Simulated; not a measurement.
# Band gap of Ga2Se3 (Cc) from density functionals to GW, part 2 of 2

Aim: the gap of Ga2Se3 (Cc) at several levels of theory on one structure, with the time that each takes.

Density functionals, hybrids and G0W0, plane waves, PAW. Known limits of the many-body steps: finite bands, screening cutoff and k mesh; no spin-orbit coupling in G0W0; d shells not analysed.

So far. Step 5 (PBE0 on the 4×4×2 mesh): Over mesh and listed points the gap is 2.786 eV, direct, at k = Γ. PBE0 against HSE06: 2.786 − 2.133 = +0.653 eV, with the same mesh, files and cutoff, and both edges at the same k points. Step 6 (G0W0@LDA, 4×4×2 mesh, 1024 empty bands, screening to …): Over 10 of 14 irreducible mesh points the G0W0 gap is 2.046 eV, direct, at k = Γ. The LDA gap of this run on the mesh is 0.984 eV.

In doubt: masses and optical values from hybrid runs of this build are listed as unsure (steps 7, 8), which bears on the screening that GW takes from such a start.

## 7. G0W0@HSE06, 4×4×2 mesh, 476 empty bands, screening to 90 eV, PAW set soft_1 files

This step: G0W0 on HSE06, plane waves, PAW; PAW set soft_1.

Input file input.yaml:

```yaml
crystal:
  lattice:
    - [3.33, -5.825, 0.0]
    - [3.33, 5.825, 0.0]
    - [-2.0713146338, 0.0, 6.3297121331]
  atoms:
    - { symbol: Ga, position: [0.2131, 0.7267, 0.9967] }
    - { symbol: Ga, position: [0.7267, 0.2131, 0.4967] }
    - { symbol: Ga, position: [0.5798, 0.4202, 0.0] }
    - { symbol: Ga, position: [0.4202, 0.5798, 0.5] }
    - { symbol: Se, position: [0.6161, 0.1017, 0.1073] }
    - { symbol: Se, position: [0.1017, 0.6161, 0.6073] }
    - { symbol: Se, position: [0.2504, 0.414, 0.1116] }
    - { symbol: Se, position: [0.414, 0.2504, 0.6116] }
    - { symbol: Se, position: [0.9481, 0.7895, 0.1368] }
    - { symbol: Se, position: [0.7895, 0.9481, 0.6368] }
kpoints:
  mp_grid: { grid: [4, 4, 2] }
hamiltonian:
  xc: hse06
  pseudopotentials: { kind: paw, paw: { folder: soft_1 } }
scf:
  occupations: { method: fixed }
gw:
  n_empty_bands: 476
  ecut_chi: 90
  qp_bands: [v3, c3]
  qp_kpoints: band_edges
  screening: { model: contour_deformation }
```

Run with:

```console
$ dft run input.yaml --threads 3 --pin off --max-ram 92160MiB --backend cuda --events-out ev --progress --plain --runs-dir out --devices 1 --max-vram 13GiB
```

Numbers of over 12 decimals in the logs are rounded to 6 here.

Output:

```text
GPUs: using 1 of 1 available (devices: 1).
[...]
GPU FFT provider: cuFFT
GPU libraries: cuBLAS 13.8.2, cuFFT 12.4.0, cuSOLVER 12.3.4
Crystal: 10 atoms, lattice volume = 245.558 Å³
Basis set: ecut = 420 eV, 4803 PW (Γ)
Bands: 89, of which v1, the nominal top of the filled ones, is band 74 counted from 1 (73 counted from 0)
Symmetry: 2 space group operations
[...]
k-points: 14 of 32 (time reversal used)
[...]
1    72      5.2585   -17.9868     1.7517   -16.0423  0.7864     5.0653     5.0657  root
     1    73      5.7993   -17.7024     1.8462   -15.6433  0.7811     5.5858     5.5864  root
[...]
12    74      6.0619   -17.7910     1.8807   -15.6939  0.7804     5.8448     5.8455  root
    12    75      8.8823    -9.7660    -3.5103   -13.5933  0.8077     9.2004     9.1994  root
    12    76      9.0548    -8.0598    -3.5330   -11.7712  0.8110     9.2335     9.2331  root
    12    77      9.3439    -7.3085    -3.4864   -10.9077  0.8150     9.4568     9.4566  root
[key lines of the parts left out:]
Free energy (F): -47963.736254 eV
Fermi energy:    6.233015 eV
```

Elapsed: 3.7 min, on 1 × NVIDIA H100 80GB HBM3 (shared by 6 runs) with 3 threads of AMD EPYC 7R13 (Zen 3), shared host; peak memory 3.3 GiB.

Numbers from this step:

```
bands summed                                    : 550
RPA ε∞ on this mesh (eigenvalues)               : 5.796, 5.848, 6.341
plane waves in the screening matrix             : 471
G0W0 gap over the corrected points              : 2.654 eV
k of the valence top                            : 0, 0, 0
k of the conduction bottom                      : 0, 0, 0
starting gap on the mesh                        : 2.133 eV
Z at the valence top                            : 0.7830
Z at the conduction bottom                      : 0.8107
least direct G0W0 gap over the corrected points : 2.654 eV
```

Over 10 of 14 irreducible mesh points the G0W0 gap is 2.654 eV, direct, at k = Γ. The HSE06 gap of this run on the mesh is 2.133 eV. The two states that bound the G0W0 gap lie that far apart at the start, so the correction of the gap is 2.654 − 2.133 = +0.521 eV. G0W0@HSE06 against G0W0@LDA with 550 bands (a further run, in the table below): 2.654 − 2.045 = +0.609 eV, with the same mesh, files and cutoffs, and both edges at the same k points.

## 8. G0W0@PBE0, 4×4×2 mesh, 476 empty bands, screening to 90 eV, PAW set soft_1 files

This step: G0W0 on PBE0, plane waves, PAW; PAW set soft_1.

input.yaml, as its differences from that of step 7:

```diff
@@ -19,3 +19,3 @@
 hamiltonian:
-  xc: hse06
+  xc: pbe0
   pseudopotentials: { kind: paw, paw: { folder: soft_1 } }
```

Output:

```text
GPUs: using 1 of 1 available (devices: 1).
[...]
GPU FFT provider: cuFFT
GPU libraries: cuBLAS 13.8.2, cuFFT 12.4.0, cuSOLVER 12.3.4
Crystal: 10 atoms, lattice volume = 245.558 Å³
Basis set: ecut = 420 eV, 4803 PW (Γ)
Bands: 89, of which v1, the nominal top of the filled ones, is band 74 counted from 1 (73 counted from 0)
Symmetry: 2 space group operations
[...]
k-points: 14 of 32 (time reversal used)
[...]
1    72      4.9012   -18.0013     1.6561   -16.4031  0.8016     4.9590     4.9591  root
     1    73      5.4383   -17.7254     1.7394   -16.0217  0.7975     5.4739     5.4739  root
[...]
12    74      5.6993   -17.8093     1.7727   -16.0702  0.7968     5.7328     5.7328  root
    12    75      9.2041    -9.7422    -3.4271   -13.2573  0.8210     9.2922     9.2921  root
    12    76      9.3855    -7.9933    -3.4431   -11.3735  0.8242     9.3227     9.3226  root
    12    77      9.6726    -7.3339    -3.3951   -10.6091  0.8275     9.5529     9.5528  root
[key lines of the parts left out:]
Free energy (F): -47963.500003 eV
Fermi energy:    5.872568 eV
```

Wall time 2.4 min (1 × NVIDIA H100 80GB HBM3 (shared by 6 runs) with 3 threads); peak memory 3.3 GiB.

Numbers from this step:

| Property | Result |
| --- | --- |
| bands summed | 550 |
| RPA ε∞ on this mesh (eigenvalues) | 5.221, 5.282, 5.556 |
| plane waves in the screening matrix | 471 |
| G0W0 gap over the corrected points | 2.849 eV |
| k of the valence top | 0, 0, 0 |
| k of the conduction bottom | 0, 0, 0 |
| starting gap on the mesh | 2.786 eV |
| Z at the valence top | 0.7990 |
| Z at the conduction bottom | 0.8239 |
| least direct G0W0 gap over the corrected points | 2.849 eV |

Over 10 of 14 irreducible mesh points the G0W0 gap is 2.849 eV, direct, at k = Γ. The PBE0 gap of this run on the mesh is 2.786 eV. The two states that bound the G0W0 gap lie that far apart at the start, so the correction of the gap is 2.849 − 2.786 = +0.063 eV. G0W0@PBE0 against G0W0@HSE06 with 550 bands: 2.849 − 2.654 = +0.195 eV, with the same mesh, files and cutoffs, and both edges at the same k points. The program's warnings for this run: coarse exchange mesh.

## 9. All levels together

Each gap is the least one over the points named; times are wall times on shared hosts, not benchmarks. A G0W0 time includes the run's own self-consistent start. Runs with listed points see these and the mesh alone, so an edge that moves elsewhere is missed. Rows marked * are further runs, not shown as steps, whose inputs differ from the G0W0 step on the same start in the columns given; solver thresholds can differ too.

```csv
level,mesh,"files, cutoff","bands summed, screening",points,gap (eV),valence top,conduction bottom,least direct gap (eV),time
LDA,4×4×4,"soft_1 PAW, 420 eV",-,mesh and path,0.990,Γ,Γ,0.990,8.1 s
LDA+SOC,4×4×4,"soft_1 PAW, 420 eV",-,mesh and listed points,0.934,Γ,Γ,0.934,12 s
HSE06,4×4×2,"soft_1 PAW, 420 eV",-,mesh and listed points,2.133,Γ,Γ,2.133,50 s
PBE0,4×4×2,"soft_1 PAW, 420 eV",-,mesh and listed points,2.786,Γ,Γ,2.786,41 s
G0W0@LDA*,4×4×2,"soft_1 PAW, 420 eV","242, 45 eV",10 of 14 irreducible mesh points,2.046,Γ,Γ,2.046,21 s
G0W0@LDA*,4×4×2,"soft_1 PAW, 420 eV","550, 90 eV",10 of 14 irreducible mesh points,2.045,Γ,Γ,2.045,63 s
G0W0@LDA,4×4×2,"soft_1 PAW, 420 eV","1098, 150 eV",10 of 14 irreducible mesh points,2.046,Γ,Γ,2.046,2.2 min
G0W0@LDA*,2×2×2,"soft_1 PAW, 420 eV","550, 90 eV",all 6 irreducible mesh points,1.937,Γ,Γ,1.937,22 s
G0W0@HSE06,4×4×2,"soft_1 PAW, 420 eV","550, 90 eV",10 of 14 irreducible mesh points,2.654,Γ,Γ,2.654,3.7 min
G0W0@PBE0,4×4×2,"soft_1 PAW, 420 eV","550, 90 eV",10 of 14 irreducible mesh points,2.849,Γ,Γ,2.849,2.4 min
```

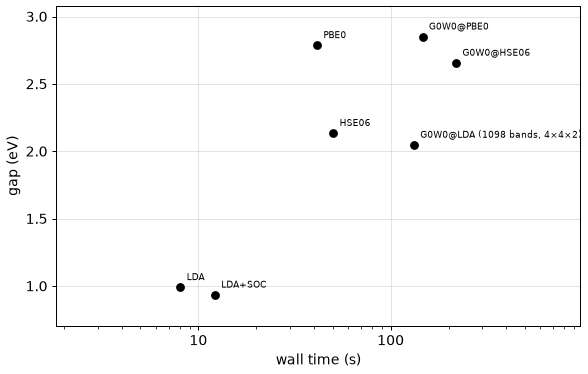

Gap against wall time for the runs shown as steps.

## 10. Summary of results

```yaml
lda_over_mesh_and_path: 0.990 eV
lda_soc_over_mesh_and_listed_points: 0.934 eV
hse06_over_mesh_and_listed_points: 2.133 eV
pbe0_over_mesh_and_listed_points: 2.786 eV
g0w0_lda_1098_bands_4x4x2_over_10_of_14_irreducible_mesh_points: 2.046 eV
g0w0_hse06_over_10_of_14_irreducible_mesh_points: 2.654 eV
g0w0_pbe0_over_10_of_14_irreducible_mesh_points: 2.849 eV
known_limits: finite bands, screening cutoff and k mesh; no spin-orbit coupling in G0W0; d shells not analysed
```

The rows run from 0.934 eV (LDA+SOC) to 2.849 eV (G0W0@PBE0). They differ in mesh, bands and screening cutoff of G0W0 and the points over which the gap was sought as well as in level, so only pairs that share these are like for like. LDA+SOC against LDA: 0.934 − 0.990 = −0.056 eV, with the same mesh, set of files (read in its fully relativistic form for the spin-orbit run) and cutoff, and both edges at the same k points. The spin-orbit run sees mesh and listed points alone, so its gap is an upper bound: the coupling can move an edge off these points, the more so as this crystal has no centre of inversion, and the change over the zone, its sign included where it is small, is not known. PBE0 against HSE06: 2.786 − 2.133 = +0.653 eV, with the same mesh, files and cutoff, and both edges at the same k points. G0W0@HSE06 against G0W0@LDA with 550 bands: 2.654 − 2.045 = +0.609 eV, with the same mesh, files and cutoffs, and both edges at the same k points. G0W0@PBE0 against G0W0@HSE06 with 550 bands: 2.849 − 2.654 = +0.195 eV, with the same mesh, files and cutoffs, and both edges at the same k points. G0W0@LDA (1098 bands, 4×4×2) moves the gap of its own start on the mesh by 2.046 − 0.984 = +1.062 eV, between the same two levels. Both edges that LDA shows over mesh and path lie at k points where levels were corrected. Levels at other points were not corrected, so a lower G0W0 gap elsewhere in the zone is not ruled out. G0W0@HSE06 moves the gap of its own start on the mesh by 2.654 − 2.133 = +0.521 eV, between the same two levels. Both edges that HSE06 shows over mesh and listed points lie at k points where levels were corrected. Levels at other points were not corrected, so a lower G0W0 gap elsewhere in the zone is not ruled out. G0W0@PBE0 moves the gap of its own start on the mesh by 2.849 − 2.786 = +0.063 eV, between the same two levels. Both edges that PBE0 shows over mesh and listed points lie at k points where levels were corrected. Levels at other points were not corrected, so a lower G0W0 gap elsewhere in the zone is not ruled out. What spin-orbit coupling does to the G0W0 levels was not computed, so no sum with the G0W0 gap is formed. For G0W0@LDA: from 242 bands and 45 eV to 1098 bands and 150 eV the gap moves by 2.046 − 2.046 = +0.000 eV (rung by rung 2.046, 2.045, 2.046 eV); bands and screening cutoff rise together, so their parts are not told apart. The three highest rungs (2.046, 2.045, 2.046 eV) lie within 0.01 eV and show no trend, so no line is drawn. The other G0W0 rows are shown at one basis each (550 bands), so their distance from the limit is not known here. With the 2×2×2 mesh in place of the 4×4×2 mesh and all else as in the G0W0@LDA row with 550 bands, the gap differs by 1.937 − 2.045 = −0.108 eV, and that of the start by 0.978 − 0.984 = −0.006 eV. For G0W0@PBE0: the program's warnings for this run: coarse exchange mesh. The G0W0 runs are scalar-relativistic. One-shot GW is known to converge slowly in bands for compounds with shallow d shells. The cell holds Ga; the filling of the d shell and its place against the gap were not analysed here. G0W0@LDA runs of this series with other atomic data on the same mesh, not shown as steps, give 2.048 eV (hard PAW, 1020 eV, 566 bands, screening to 90 eV; the table's row with the same empty bands and screening cutoff has 2.045 eV); where bands and cutoffs differ too, the part of the files is not isolated.

[Paths, hosts, dates, memory and timing lines, banners, echoed tables and standing remarks are left out of the program output.]

[Logs are printed without paths, hosts, clocks, repeated set-up lines and the standing remarks that a program may print on its own settings, such as how far it seeks lower states.]

[Runs of the session that timed out or met a known fault of the program may be left out.]

[Cells called generated may have been cut or substituted from an entry of the Crystallography Open Database or the Materials Project.]

[Hosts, paths, dates, database ids (printed as entryN), source tags and the programs' standing remarks are cut or masked in the printed files.]

[Where an RPA ε∞ is given, it is that of the G0W0 mesh and is not shown converged in it. Names of k-points follow the symmetry that the program found, which can be lower than the space group named. Band edges on a path are those of the sampled points; other points can move an edge, and change direct to indirect where valleys lie close.]

[Hybrid gaps are those of their k-mesh and are not shown converged in it.]
